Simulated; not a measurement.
# The interstitial B_i (void) in SiO2 (P3_121) at charge +2

One charge state (+2) of a interstitial in SiO2 (P3_121), run in a cell of 72 host atoms with 1 B put in.

Program: an electronic-structure code. Level of theory: plane-wave PAW DFT, r2SCAN; relaxation and single points of a defect supercell at fixed charge in a uniform background. Results are calculated unless marked as measured.

## 1. Set-up

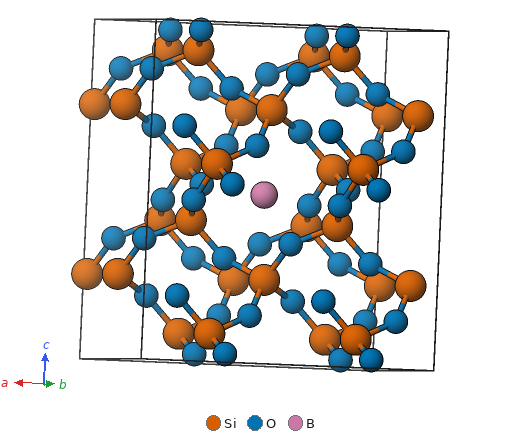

The starting structure, seen from a free direction (silicon orange, oxygen blue, boron pink). Some periodic images of atoms are drawn too.

The cell holds 73 atoms: 24 Si, 48 O and 1 B. Cell: a = 9.842 Å, b = 9.842 Å, c = 10.833 Å, α = 90.0°, β = 90.0°, γ = 120.0°. It derives from SiO2 (space group P3_121). Nearest the centre at fractional (1.000, 0.173, 0.083): B73 at 0.00 Å, O54 at 2.26 Å, O6 at 2.26 Å, O59 at 2.27 Å, O7 at 2.27 Å, O13 at 2.39 Å, O44 at 2.39 Å, Si1 at 2.47 Å. The cell carries charge +2.

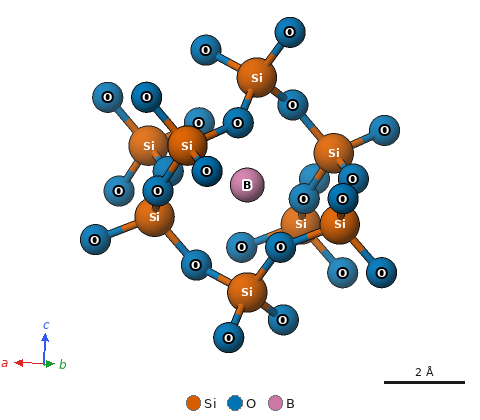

The atoms within 5 Å of the centre.

Coordinates:

```xyz
73
Lattice="9.8422 0.0000 0.0000 -4.9211 8.5236 0.0000 0.0000 0.0000 10.8331" Properties=species:S:1:pos:R:3 pbc="T T T"
Si    1.3066    2.2631    0.0000
Si   -1.1539    1.9987    3.6110
Si    2.3079    0.0000    1.8055
O     0.3072    1.7610    4.2497
O     0.7818    3.6474    0.6387
O    -1.0891    3.1152    2.4442
O     1.3715    1.1466    1.1668
O     3.2424    0.6144    2.9723
O     2.7678    2.5008    4.7778
Si    1.3066    2.2631    5.4165
Si   -1.1539    1.9987    9.0276
Si    2.3079    0.0000    7.2220
O     0.3072    1.7610    9.6663
O     0.7818    3.6474    6.0552
O    -1.0891    3.1152    7.8608
O     1.3715    1.1466    6.5833
O     3.2424    0.6144    8.3889
O     2.7678    2.5008   10.1944
Si   -1.1539    6.5249    0.0000
Si   -3.6145    6.2605    3.6110
Si   -0.1527    4.2618    1.8055
O    -2.1533    6.0228    4.2497
O    -1.6787    7.9092    0.6387
O    -3.5496    7.3770    2.4442
O    -1.0891    5.4084    1.1668
O     0.7818    4.8762    2.9723
O     0.3072    6.7626    4.7778
Si   -1.1539    6.5249    5.4165
Si   -3.6145    6.2605    9.0276
Si   -0.1527    4.2618    7.2220
O    -2.1533    6.0228    9.6663
O    -1.6787    7.9092    6.0552
O    -3.5496    7.3770    7.8608
O    -1.0891    5.4084    6.5833
O     0.7818    4.8762    8.3889
O     0.3072    6.7626   10.1944
Si    6.2277    2.2631    0.0000
Si    3.7672    1.9987    3.6110
Si    7.2290    0.0000    1.8055
O     5.2283    1.7610    4.2497
O     5.7029    3.6474    0.6387
O     3.8320    3.1152    2.4442
O     6.2926    1.1466    1.1668
O     8.1635    0.6144    2.9723
O     7.6889    2.5008    4.7778
Si    6.2277    2.2631    5.4165
Si    3.7672    1.9987    9.0276
Si    7.2290    0.0000    7.2220
O     5.2283    1.7610    9.6663
O     5.7029    3.6474    6.0552
O     3.8320    3.1152    7.8608
O     6.2926    1.1466    6.5833
O     8.1635    0.6144    8.3889
O     7.6889    2.5008   10.1944
Si    3.7672    6.5249    0.0000
Si    1.3066    6.2605    3.6110
Si    4.7684    4.2618    1.8055
O     2.7678    6.0228    4.2497
O     3.2424    7.9092    0.6387
O     1.3715    7.3770    2.4442
O     3.8320    5.4084    1.1668
O     5.7029    4.8762    2.9723
O     5.2283    6.7626    4.7778
Si    3.7672    6.5249    5.4165
Si    1.3066    6.2605    9.0276
Si    4.7684    4.2618    7.2220
O     2.7678    6.0228    9.6663
O     3.2424    7.9092    6.0552
O     1.3715    7.3770    7.8608
O     3.8320    5.4084    6.5833
O     5.7029    4.8762    8.3889
O     5.2283    6.7626   10.1944
B     8.9886    1.4785    0.9028
```

Known beforehand: the electronic dielectric constant, (2.49, 2.49, 2.52), and the static one, (4.64, 4.64, 4.86), computed on the host (DFPT, PBEsol, on the r2SCAN cell), and a cell off the functional's own equilibrium shifts the ionic part.

The cell's shortest repeat is 9.8 Å.

The total moment is held at 1 μB.

## 2. Geometry, r2SCAN

Random displacements of about 0.05 Å break the site symmetry at the start, so that the relaxation can reach a distorted minimum if there is one. Forces are taken at one point at (¼, ¼, ¼). The cell holds 2 electrons fewer than the neutral one, with a uniform background that keeps it neutral on the whole. The electron count is odd, so at least one spin is unpaired; this run locks the moment at 1 μB.

qp2_M1.relax/input.yaml

```yaml
crystal:
  lattice:
    - [4.92110207, 0.0, 0.0]
    - [-2.46055103, 4.2617994, 0.0]
    - [0.0, 0.0, 5.41653476]
  atoms:
    - { symbol: Si, position: [0.53102872, 0.53102872, 0.0] }
    - { symbol: Si, position: [0.0, 0.46897128, 0.66666667] }
    - { symbol: Si, position: [0.46897128, 0.0, 0.33333333] }
    - { symbol: O, position: [0.26903805, 0.413213, 0.78458424] }
    - { symbol: O, position: [0.586787, 0.85582505, 0.11791757] }
    - { symbol: O, position: [0.14417495, 0.73096195, 0.4512509] }
    - { symbol: O, position: [0.413213, 0.26903805, 0.21541576] }
    - { symbol: O, position: [0.73096195, 0.14417495, 0.5487491] }
    - { symbol: O, position: [0.85582505, 0.586787, 0.88208243] }
  supercell: [2, 2, 2]
  defects:
    - { interstitial: { symbol: B, position: [1.0, 0.173454, 0.083333] } }
total_charge: 2
basis:
  ecutwfc: 500
  xc_grid: 2
hamiltonian:
  xc: r2scan
  pseudopotentials: { kind: paw, paw: { folder: soft_1 } }
kpoints:
  mp_grid: { grid: [1, 1, 1], shift: [0.25, 0.25, 0.25] }
magnetization:
  spin_polarized: true
  initial_magnetization: 1
  spin_locking: { lock_magnetization: hard }
scf:
  occupations: { method: fixed }
  max_iter: 80
output:
  forces: true
  charged_corrections: { epsilon: [2.49, 2.49, 2.52], static_epsilon: [4.64, 4.64, 4.86] }
relax:
  f_tol: 0.02
  max_steps: 80
  random_displacement: { amplitude: 0.05, seed: 3678 }
checkpoint:
  write: "../qp2_M1.relax.run"
  compress: false
  write_wavefunctions: true
  write_every: 100000
```

The run is started by

```console
$ dft run input.yaml --threads 4 --pin off --max-ram 15073MiB --backend cpu --events-out ev --progress --plain --runs-dir out
```

Numbers of over 12 decimals in the logs are rounded to 6 here.

What it wrote:

```text
[... repeated set-up lines and file paths are left out, and long positions are rounded to six places ...]
Warning: This run holds its total moment fixed (magnetization.spin_locking.lock_magnetization: hard) and mixes its density by anderson or broyden (scf.mixing.algorithm, typed or taken by auto). [...]
Engine: dft, aarch64-unknown-linux-gnu
Pseudopotentials: kind: paw
Pseudopotential: Si, paw, valence charge 4, recommended cutoff 500 eV (meta_gga), soft_1/Si.paw
Pseudopotential: O, paw, valence charge 6, recommended cutoff 500 eV (meta_gga), soft_1/O.paw
Pseudopotential: B, paw, valence charge 3, recommended cutoff 500 eV (meta_gga), soft_1/B.paw
Functional definition: r2SCAN
  parameter k0 = 0.174
  parameter k1 = 0.065
  parameter a1 = 4.9479
  exchange = r2scan_x(k0 = k0, k1 = k1, a1 = a1)
  correlation = r2scan_c
Crystal: 73 atoms, lattice volume = 908.797 Å³
Basis set: ecut = 500 eV, 23025 PW (Γ), exchange–correlation on 144×144×160 points (8 copies of the dense FFT grid, shifted against one another)
Bands: 266, of which v1, the nominal top of the filled ones, is band 193 counted from 1 (192 counted from 0)
Symmetry: 1 space group operations
k-points: 1
Non-local potential: Si, projectors of the file, l = 0: 2, l = 1: 2, l = 2: 1
Non-local potential: O, projectors of the file, l = 0: 2, l = 1: 2, l = 2: 1
Non-local potential: B, projectors of the file, l = 0: 2, l = 1: 2, l = 2: 1
PAW form: soft (Blöchl's): semilocal exchange-correlation on the pseudo side does not see the compensation charge
PAW frozen core: Si, regenerated for the run's functional (the file was generated under x = pbe(κ = 0.804, μ = 0.219515), c = pbe(β = 0.066725))
PAW frozen core: O, regenerated for the run's functional (the file was generated under x = pbe(κ = 0.804, μ = 0.219515), c = pbe(β = 0.066725))
PAW frozen core: B, regenerated for the run's functional (the file was generated under x = pbe(κ = 0.804, μ = 0.219515), c = pbe(β = 0.066725))
PAW one-centre angular grid: Si, 302 points (default); XC on 160 Gauss nodes
PAW one-centre angular grid: O, 302 points (default); XC on 160 Gauss nodes
PAW one-centre angular grid: B, 302 points (default); XC on 223 of its mesh's 2233 points in the sphere
Initial density: superposition of atomic densities (chi_scale 0.1, normalization cell, long waves kept (reshape's long-wave potential 0.23 eV rms))
Starting moments: Σ|m| = 1 μB on 73 of 73 sites
Initial wavefunctions: pseudopotential atomic-orbital guess
Functional: x = r2scan, c = r2scan; τ floored in thin density (d = 2e-4 eV/Å³)
SCF iter   1: F=—  HF=-42914.339479 eV  |F-HF|=—  |Δ(HF+E_count)|=         —  Δρ=7.07e-2 (↑6.96e-2 ↓7.07e-2)  dr2=1.66e2  dr2_τ=4.35e0  dr2_m=1.53e-1  M=1.000 μB ∫|m|=1.046 μB  β_m=1.20  ethr=3.10e-3  ⟨swp⟩=5.0  Hψ=1728  notcnv=0  defer=140
preconditioner: auto → Resta (q_TF=auto, 2.364 Å⁻¹)  ε∞=2.6  [insulator: Δε(μ)=2.233 eV  Ē_g=19.097 eV  n_scr=212 (ndim 8)  ℏωp=24.2 eV  f_vac=0.003  ε∞_Penn≈2.6]
spin=Collinear: Resta preconditioning applied to the charge; magnetization (m = ρ↑ − ρ↓) channel mixes plain (no charge-response kernel on spin).
SCF iter   2: F=—  HF=-42879.962247 eV  |F-HF|=—  |Δ(HF+E_count)|=    3.44e1  Δρ=3.36e-2 (↑3.36e-2 ↓3.31e-2)  dr2=4.01e1  dr2_τ=4.75e-1  dr2_m=3.49e-3  M=1.000 μB ∫|m|=1.288 μB  β_m=1.20  ethr=3.10e-3  ⟨swp⟩=3.5  Hψ=948  notcnv=0  defer=140  κ⁻¹=1.0e0(r=1)
SCF iter   3: F=—  HF=-42876.807897 eV  |F-HF|=—  |Δ(HF+E_count)|=    3.15e0  Δρ=1.96e-2 (↑1.70e-2 ↓1.96e-2)  dr2=7.46e0  dr2_τ=1.20e-1  dr2_m=2.22e-1  M=1.000 μB ∫|m|=1.306 μB  β_m=1.20  ethr=3.10e-3  ⟨swp⟩=3.0  Hψ=859  notcnv=0  defer=143  κ⁻¹=7.8e-2(r=2)
SCF iter   4: F=—  HF=-42877.112460 eV  |F-HF|=—  |Δ(HF+E_count)|=   3.05e-1  Δρ=1.40e-2 (↑1.32e-2 ↓1.40e-2)  dr2=4.20e0  dr2_τ=6.67e-2  dr2_m=5.63e-2  M=1.000 μB ∫|m|=1.224 μB  β_m=1.20  ethr=1.94e-3  ⟨swp⟩=3.0  Hψ=563  notcnv=0  defer=143  κ⁻¹=1.8e-2(r=3)
SCF iter   5: F=—  HF=-42877.333054 eV  |F-HF|=—  |Δ(HF+E_count)|=   2.21e-1  Δρ=1.17e-2 (↑8.17e-3 ↓1.17e-2)  dr2=2.42e0  dr2_τ=4.31e-2  dr2_m=2.27e-1  M=1.000 μB ∫|m|=1.285 μB  β_m=1.20  ethr=1.09e-3  ⟨swp⟩=2.5  Hψ=546  notcnv=0  defer=143  κ⁻¹=1.7e-2(r=4)
SCF iter   6: F=—  HF=-42877.603725 eV  |F-HF|=—  |Δ(HF+E_count)|=   2.71e-1  Δρ=6.76e-3 (↑4.50e-3 ↓6.76e-3)  dr2=1.37e0  dr2_τ=1.17e-2  dr2_m=4.32e-2  M=1.000 μB ∫|m|=1.218 μB  β_m=1.20  ethr=6.29e-4  ⟨swp⟩=3.0  Hψ=554  notcnv=0  defer=143  κ⁻¹=2.7e-3(r=5)
SCF iter   7: F=—  HF=-42877.549002 eV  |F-HF|=—  |Δ(HF+E_count)|=   5.47e-2  Δρ=2.13e-3 (↑1.79e-3 ↓2.13e-3)  dr2=8.57e-2  dr2_τ=1.85e-3  dr2_m=3.32e-3  M=1.000 μB ∫|m|=1.123 μB  β_m=1.20  ethr=3.55e-4  ⟨swp⟩=2.5  Hψ=416  notcnv=0  defer=143  κ⁻¹=1.1e-3(r=6)
SCF iter   8: F=—  HF=-42877.623835 eV  |F-HF|=—  |Δ(HF+E_count)|=   7.48e-2  Δρ=7.24e-3 (↑7.93e-4 ↓7.24e-3)  dr2=1.35e0  dr2_τ=1.01e-2  dr2_m=1.08e-1  M=1.000 μB ∫|m|=1.208 μB  β_m=1.20  ethr=2.23e-5  ⟨swp⟩=3.0  Hψ=845  notcnv=0  defer=143  κ⁻¹=1.1e-3(r=7)
SCF iter   9: F=—  HF=-42877.595132 eV  |F-HF|=—  |Δ(HF+E_count)|=   2.87e-2  Δρ=5.57e-3 (↑7.10e-4 ↓5.57e-3)  dr2=7.73e-1  dr2_τ=5.74e-3  dr2_m=6.25e-2  M=1.000 μB ∫|m|=1.167 μB  β_m=1.20  ethr=2.23e-5  ⟨swp⟩=2.5  Hψ=546  notcnv=0  defer=143  κ⁻¹=3.3e-4(r=8)
SCF iter  10: F=—  HF=-42877.591069 eV  |F-HF|=—  |Δ(HF+E_count)|=   4.06e-3  Δρ=3.43e-3 (↑6.49e-4 ↓3.43e-3)  dr2=3.38e-1  dr2_τ=2.23e-3  dr2_m=2.48e-2  M=1.000 μB ∫|m|=1.162 μB  β_m=1.20  ethr=2.23e-5  ⟨swp⟩=2.5  Hψ=625  notcnv=0  defer=143  κ⁻¹=1.7e-4(r=8)
SCF iter  11: F=—  HF=-42877.589234 eV  |F-HF|=—  |Δ(HF+E_count)|=   1.84e-3  Δρ=3.72e-3 (↑4.32e-4 ↓3.72e-3)  dr2=3.66e-1  dr2_τ=2.36e-3  dr2_m=2.84e-2  M=1.000 μB ∫|m|=1.144 μB  β_m=1.20  ethr=2.23e-5  ⟨swp⟩=2.5  Hψ=493  notcnv=0  defer=143  κ⁻¹=3.0e-4(r=8)
SCF iter  12: F=—  HF=-42877.587558 eV  |F-HF|=—  |Δ(HF+E_count)|=   1.68e-3  Δρ=1.61e-3 (↑2.95e-4 ↓1.61e-3)  dr2=7.16e-2  dr2_τ=4.58e-4  dr2_m=5.28e-3  M=1.000 μB ∫|m|=1.143 μB  β_m=1.20  ethr=2.23e-5  ⟨swp⟩=2.5  Hψ=475  notcnv=0  defer=143  κ⁻¹=1.4e-4(r=8)
SCF iter  13: F=—  HF=-42877.587782 eV  |F-HF|=—  |Δ(HF+E_count)|=   2.24e-4  Δρ=1.03e-3 (↑1.40e-4 ↓1.03e-3)  dr2=2.79e-2  dr2_τ=1.76e-4  dr2_m=2.15e-3  M=1.000 μB ∫|m|=1.140 μB  β_m=1.20  ethr=1.86e-5  ⟨swp⟩=1.0  Hψ=471  notcnv=0  defer=140  κ⁻¹=5.5e-5(r=8)
SCF iter  14: F=—  HF=-42877.587686 eV  |F-HF|=—  |Δ(HF+E_count)|=   9.55e-5  Δρ=8.00e-4 (↑8.14e-5 ↓8.00e-4)  dr2=1.70e-2  dr2_τ=1.13e-4  dr2_m=1.24e-3  M=1.000 μB ∫|m|=1.138 μB  β_m=1.20  ethr=7.24e-6  ⟨swp⟩=1.0  Hψ=393  notcnv=0  defer=139  κ⁻¹=1.2e-5(r=8)
[...]
SCF iter   3: F=—  HF=-42884.463363 eV  |F-HF|=—  |Δ(HF+E_count)|=   6.66e-5  Δρ=3.98e-5 (↑3.84e-5 ↓3.98e-5)  dr2=3.55e-5  dr2_τ=1.13e-6  dr2_m=1.74e-7  M=1.000 μB ∫|m|=1.067 μB  β_m=1.20  ethr=7.51e-8  ⟨swp⟩=2.0  Hψ=640  notcnv=0  defer=136  κ⁻¹=1.1e-1(r=2)
SCF iter   4: F=—  HF=-42884.464108 eV  |F-HF|=—  |Δ(HF+E_count)|=   7.45e-4  Δρ=1.87e-5 (↑1.80e-5 ↓1.87e-5)  dr2=4.66e-6  dr2_τ=1.11e-7  dr2_m=1.56e-7  M=1.000 μB ∫|m|=1.067 μB  β_m=1.20  ethr=9.21e-9  ⟨swp⟩=2.0  Hψ=781  notcnv=0  defer=136  κ⁻¹=1.7e-3(r=3)
SCF iter   5: F=—  HF=-42884.464110 eV  |F-HF|=—  |Δ(HF+E_count)|=   2.24e-6  Δρ=1.06e-5 (↑1.06e-5 ↓9.88e-6)  dr2=1.96e-6  dr2_τ=3.62e-8  dr2_m=7.70e-9  M=1.000 μB ∫|m|=1.067 μB  β_m=1.20  ethr=1.21e-9  ⟨swp⟩=2.5  Hψ=694  notcnv=0  defer=136  κ⁻¹=2.8e-4(r=4)
SCF iter   6: F=—  HF=-42884.464110 eV  |F-HF|=—  |Δ(HF+E_count)|=   3.03e-7  Δρ=4.83e-6 (↑4.21e-6 ↓4.83e-6)  dr2=4.26e-7  dr2_τ=7.39e-9  dr2_m=6.48e-9  M=1.000 μB ∫|m|=1.067 μB  β_m=1.20  ethr=5.09e-10  ⟨swp⟩=2.0  Hψ=624  notcnv=0  defer=136  κ⁻¹=1.3e-4(r=5)
SCF iter   7: F=—  HF=-42884.464111 eV  |F-HF|=—  |Δ(HF+E_count)|=   2.91e-7  Δρ=1.81e-6 (↑1.81e-6 ↓1.15e-6)  dr2=4.94e-8  dr2_τ=8.15e-10  dr2_m=6.30e-9  M=1.000 μB ∫|m|=1.067 μB  β_m=1.20  ethr=2.60e-11  ⟨swp⟩=3.0  Hψ=1817  notcnv=0  κ⁻¹=2.2e-5(r=6)
SCF iter   8: F=—  HF=-42884.464111 eV  |F-HF|=—  |Δ(HF+E_count)|=   3.16e-8  Δρ=1.19e-6 (↑1.19e-6 ↓7.70e-7)  dr2=2.39e-8  dr2_τ=3.34e-10  dr2_m=1.52e-9  M=1.000 μB ∫|m|=1.067 μB  β_m=1.20  ethr=1.28e-11  ⟨swp⟩=3.5  Hψ=1274  notcnv=0  κ⁻¹=4.9e-6(r=7)
SCF iter   9: F=-42884.464111 eV  HF=-42884.464111 eV  |F-HF|=5.36e-9  |Δ(HF+E_count)|=   9.01e-9  Δρ=4.89e-7 (↑4.89e-7 ↓4.79e-7)  dr2=5.64e-9  dr2_τ=1.21e-10  dr2_m=3.63e-11  M=1.000 μB ∫|m|=1.067 μB  ethr=6.20e-12  ⟨swp⟩=3.5  Hψ=1220  notcnv=0
SCF 12 converged in 9 iterations: F = -42884.464111 eV  dr2 = 5.64e-9
relax step  12: F+E_penalty+E_count = -42884.46411055 eV  Δ(F+E_penalty+E_count) = -1.787e-4 eV  max|allowed force component| = 6.879e-3 eV/Å  Δτ_max = 0.0042 Å  (9 SCF iters, accepted)
NSCF: frozen V_eff on 1 k-points
the band table was solved once a step of the walk had ended and its energy, with any forces and stress, was formed, with the checks that follow a solve (2929 applications of the Hamiltonian). They found nothing against the state; [...]
iter 1 solved again at ethr=1.46e-12 eV; its pass at ethr=3.10e-3 eV (dr2=5.63e-9 eV) is discarded
SCF iter   1: F=—  HF=-42884.464111 eV  |F-HF|=—  |Δ(HF+E_count)|=         —  Δρ=4.89e-7 (↑4.89e-7 ↓4.79e-7)  dr2=5.62e-9  dr2_τ=1.21e-10  dr2_m=3.68e-11  M=1.000 μB ∫|m|=1.067 μB  β_m=1.20  ethr=1.46e-12  ⟨swp⟩=2.0  Hψ=1842  notcnv=0
SCF iter   2: F=-42884.464111 eV  HF=-42884.464111 eV  |F-HF|=3.41e-9  |Δ(HF+E_count)|=   2.44e-9  Δρ=3.59e-7 (↑3.59e-7 ↓3.55e-7)  dr2=3.37e-9  dr2_τ=6.15e-11  dr2_m=1.35e-12  M=1.000 μB ∫|m|=1.067 μB  ethr=1.46e-12  ⟨swp⟩=2.0  Hψ=917  notcnv=0
SCF 13 converged in 2 iterations: F = -42884.464111 eV  dr2 = 3.37e-9
NSCF: frozen V_eff on 1 k-points
the band table was solved once a step of the walk had ended and its energy, with any forces and stress, was formed, with the checks that follow a solve (1869 applications of the Hamiltonian). They found nothing against the state; [...]
SCF converged after 2 iterations
Stability not checked: this state was not tested for a lower state beside it, because the mixer in use, unlike msr1, does not test its closes by its own steps (another_mixer; see scf.mixing.algorithm and scf.lower_state_search)
Magnetization: 1.0000 μB (193.0000 up, 192.0000 down)
Absolute magnetization: 1.0674 μB (∫|ρ↑−ρ↓|, with the PAW one-centre terms)
Spin contamination: 0.0038 ħ² per cell (⟨S²⟩ above its minimum at these occupations)
Per-site moments (μB) at R_I (Å): [(-0.00044096, 0.659530), (-2.325938641863945e-5, 0.652868), (0.000296982, 0.663565), [... 70 left out ...]
Free energy (F): -42884.464111 eV
Harris-Foulkes:  -42884.464111 eV  (|F-HF|=3.41e-9)
Internal energy: -42884.464111 eV  (E = F + TS)
E sigma→0 (E₀):  -42884.464111 eV
Fermi energy:    3.852846 (↑ 3.852846, ↓ 2.315775) eV
--- Per-component energies (eV) ---
  E_band       = -1930.679950
  E_kinetic    = 9413.578934
  E_local      = -23408.298588  (includes V_loc(G=0)·N_el)
  E_nonlocal   = 2992.762000
  E_hartree    = 8592.202721
  E_xc         = -4732.119582
  E_vxc        = -6234.666188  (∫ρ·V_xc dr)
  E_paw        = -20479.999493  (= ΣΔE_a)
  E_vpaw       = -2268.018998  (= ΣTr[D̂ρ^β])
  E_aug_tail   = 0.013669  (compensation charges beyond the density's cutoff)
  E_vtau       = 389.543908  (kinetic-family band-sum trace: ∫τ·v_τ [+ j·A + Jᵃ·Aᵃ] dr)
  E_ewald      = -15259.217762
  E_core_change = -3.386011  (= ΣΔE_core)
  E_smearing   = -0.000000  (= −TS)
  E_closure    = -0.000000  (closes the sum)
  E_deformation_potential = 23.999800  (in the stress; not in F)
  Σ components = -42884.464111   (vs F -42884.464111, Δ=0.00e0)
--- Forces (eV/Å), atoms counted from 1 ---
  atom   1  Si     0.00001785    -0.00322964     0.00092686
  atom   2  Si    -0.00095934    -0.00430264     0.00379802
  [... 2 atoms left out ...]
  atom   5  O     -0.00074391    -0.00162199     0.00109940
  atom   6  O      0.00067837     0.00080898     0.00082721
  atom   7  O      0.00064006     0.00207475    -0.00222208
  [... 5 atoms left out ...]
  atom  13  O      0.00129470     0.00194945     0.00169573
  [... 25 atoms left out ...]
  atom  39  Si     0.00324871    -0.00332891     0.00365488
  [... 4 atoms left out ...]
  atom  44  O      0.00040950     0.00314381     0.00053400
  [... 9 atoms left out ...]
  atom  54  O     -0.00207643     0.00015487     0.00038756
  [... 4 atoms left out ...]
  atom  59  O     -0.00059937     0.00002367    -0.00271295
  [... 13 atoms left out ...]
  atom  73  B      0.00326052    -0.00406110     0.00114297
  max |Σ_I F_I| component: 1.81e-3 eV/Å
--- Charged-cell corrections in eV (Makov–Payne, q = +2.000 e, ε = [4.640, 4.640, 4.860]) ---
  F (periodic)     = -42884.464111  (uncorrected; the corrections below are reported, never added to it)
  E_corr1          = +1.791898  (monopole, q²α_M/2ε̄L, of the cell on which ε is isotropic)
  F Makov-Payne    = -42882.672213  (F + E_corr1; no measured alignment; for a localised charge, not one spread in a band: unchecked)
  no potential alignment in this run, which stands beside a crystal: run the host's input off dft write-host-input, and read the two finished runs by dft place-levels (neither reads a slab, a wire or a sheet, whose cell leaves a vacuum)
--- Band table (eV) ---
  k-point 0 ↑: bands = ["-20.0092", "-19.4369", "-18.2053", "-18.0101", [... 258 left out ...] "14.9496", "14.9816", "15.0458", "15.1194"]
  k-point 0 ↓: bands = ["-19.8975", "-19.3354", "-18.1939", "-17.9936", [... 258 left out ...] "14.9682", "14.9951", "15.0585", "15.1334"]
--- Relaxed structure (12 steps of the walk, 11 accepted, 0 SCFs on fresh bases) ---
  F+E_penalty+E_count = -42884.46411055 eV   max|allowed force component| = 6.879e-3 eV/Å
  atoms:
    - { symbol: Si, position: [0.285692, 0.262881, -0.002018] }
    - { symbol: Si, position: [-0.013694, 0.216865, 0.333887] }
    [... 2 atoms left out ...]
    - { symbol: O, position: [0.302151, 0.423840, 0.056060] }
    - { symbol: O, position: [0.056280, 0.336263, 0.192072] }
    - { symbol: O, position: [0.222273, 0.135097, 0.106292] }
    [... 5 atoms left out ...]
    - { symbol: O, position: [0.150064, 0.207422, 0.891525] }
    [... 25 atoms left out ...]
    - { symbol: Si, position: [0.715173, -0.022792, 0.170100] }
    [... 4 atoms left out ...]
    - { symbol: O, position: [0.850053, 0.056609, 0.277181] }
    [... 9 atoms left out ...]
    - { symbol: O, position: [0.944177, 0.281108, 0.975274] }
    [... 4 atoms left out ...]
    - { symbol: O, position: [0.777949, 0.912327, 0.061822] }
    [... 13 atoms left out ...]
    - { symbol: B, position: [-0.001432, 0.241775, 0.084080] }
```

Run time: 10 min. Hardware: 4 threads of Arm Neoverse V2, shared host; peak memory 3.6 GiB; 41 min of CPU time.

(Continued in part 2 of 2.)

[Logs are printed without paths, hosts, clocks, repeated set-up lines and the standing remarks that a program may print on its own settings, such as how far it seeks lower states.]

[Hosts, paths, dates, database ids (printed as entryN), source tags and the programs' standing remarks are cut or masked in the printed files.]

[A defect's name tells the site on which it was built; relaxed atoms can leave that site.]

[For some hosts the program warned that the k-mesh of the response run may be too coarse for force constants and the static dielectric constant; such warnings are not shown here.]
